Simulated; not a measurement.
**Ba2CaMoO6: density, localisation and related maps**

Input

```
crystal:
  lattice:
    - [0.0, 4.19006, 4.19006]
    - [4.19006, 0.0, 4.19006]
    - [4.19006, 4.19006, 0.0]
  atoms:
    - { symbol: Ba, position: [0.25, 0.25, 0.25] }
    - { symbol: Ba, position: [0.75, 0.75, 0.75] }
    - { symbol: Ca, position: [0.0, 0.0, 0.0] }
    - { symbol: Mo, position: [0.5, 0.5, 0.5] }
    - { symbol: O, position: [0.72814, 0.27186, 0.27186] }
    - { symbol: O, position: [0.27186, 0.72814, 0.27186] }
    - { symbol: O, position: [0.27185999999999994, 0.72814, 0.72814] }
    - { symbol: O, position: [0.72814, 0.27185999999999994, 0.72814] }
    - { symbol: O, position: [0.27186, 0.27186, 0.72814] }
    - { symbol: O, position: [0.72814, 0.72814, 0.27185999999999994] }
kpoints:
  mp_grid:
    kspacing: 0.4
  band_path:
    path:
      - [0.375, 0.375, 0.75]
      - [0.0, 0.0, 0.0]
      - [0.5, 0.5, 0.5]
      - [0.5, 0.25, 0.75]
      - [0.5, 0.0, 0.5]
    npoints: 6
hamiltonian:
  xc: pbesol
scf:
  n_extra_bands: 8
  occupations:
    method: fixed
output:
  write_density: true
  write_potential: true
  volumetric_format: npy
  elf: true
```

Launched as:

```sh
python ba2camoo6.py
```

Below, planes, directions and counts refer to the conventional cell (a = 8.38 Å, b = 8.38 Å, c = 8.38 Å, α = 90.00°, β = 90.00°, γ = 90.00°).

Space group Fm-3m; computed without spin polarisation.

Level of theory: DFT PBEsol, plane waves, PAW.

The density is the valence pseudo-density of a PAW calculation; it isn't the true density close to the nuclei.

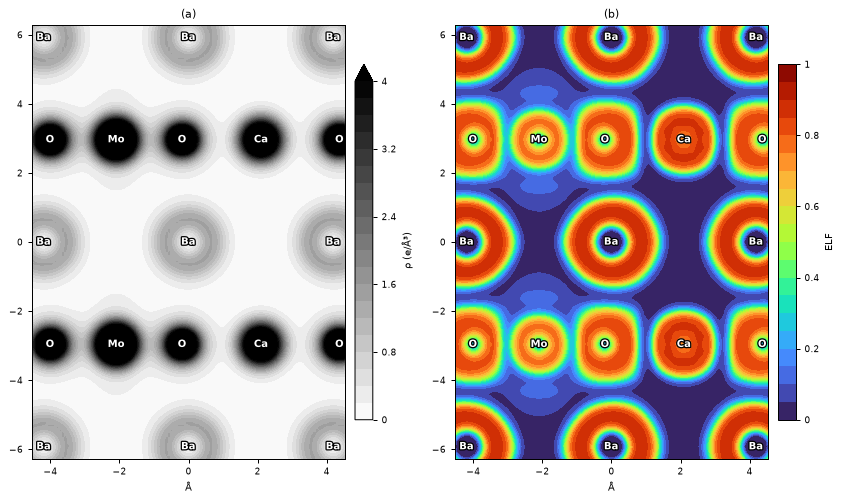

Figure 1. (a) valence electron density; (b) electron localisation function on the (101) plane of the conventional cell.

> Read the bonding off the picture.

Atoms in the plane: Ba, Ca, Mo and O. Mo–O (1.91 Å): ρ is about 1.1 e/Å³ halfway; the ELF peaks at about 0.80 in the valence shell of O, 0.6 Å from its nucleus, and drops to about 0.25 between the two atoms; no localised pair shows between them. Ca–O (2.28 Å): the density is about 0.32 e/Å³ at the midpoint; the ELF is about 0.10 at the midpoint; an ionic contact with no shared pair. Ba–O (2.97 Å): ρ at the midpoint is about 0.15 e/Å³; the ELF is about 0.10 at the midpoint: a closed-shell, largely ionic contact. Between the atoms the lowest density in this plane is 0.03 e/Å³. The features right at Ba, Ca and Mo lie inside the PAW spheres, where the map follows smoothed inner orbitals and isn't to be read closely.

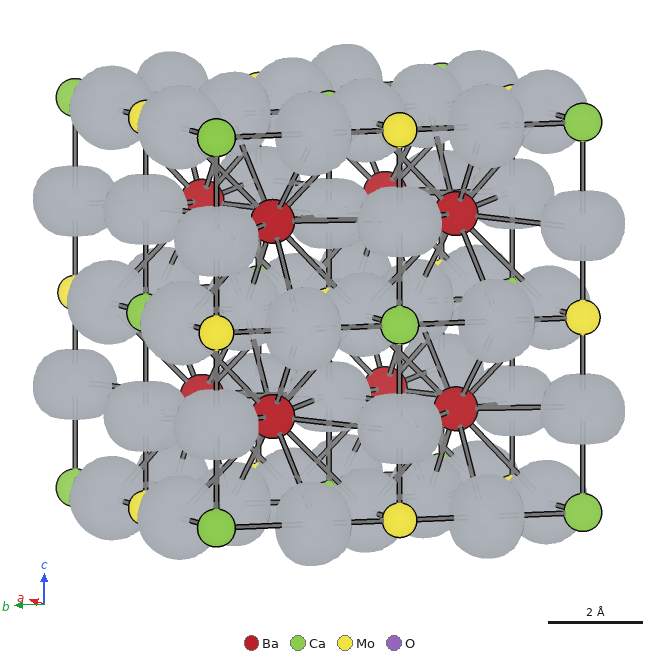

Figure 2. Isosurface of the ELF at 0.7 (grey), seen at an oblique angle. Only the valence region is drawn (cores and ρ < 0.01 e/Å³ removed). Sticks mark near contacts.

> What do the ELF domains correspond to?

The surface consists of 24 regions wrapped around O (the valence shell of each), counted in one cell of 40 atoms. Regions shared between cells count once.

> Does the calculation give a band gap?

It is gapped, with a Kohn–Sham gap of 2.2 eV on the k-point mesh (the band edges may lie off the mesh, which would make the gap smaller).

Timing: the run behind this (10 atoms in its input) took 8.6 s of wall time on one thread of Arm Neoverse V2. The host was shared, and the program was a development build.
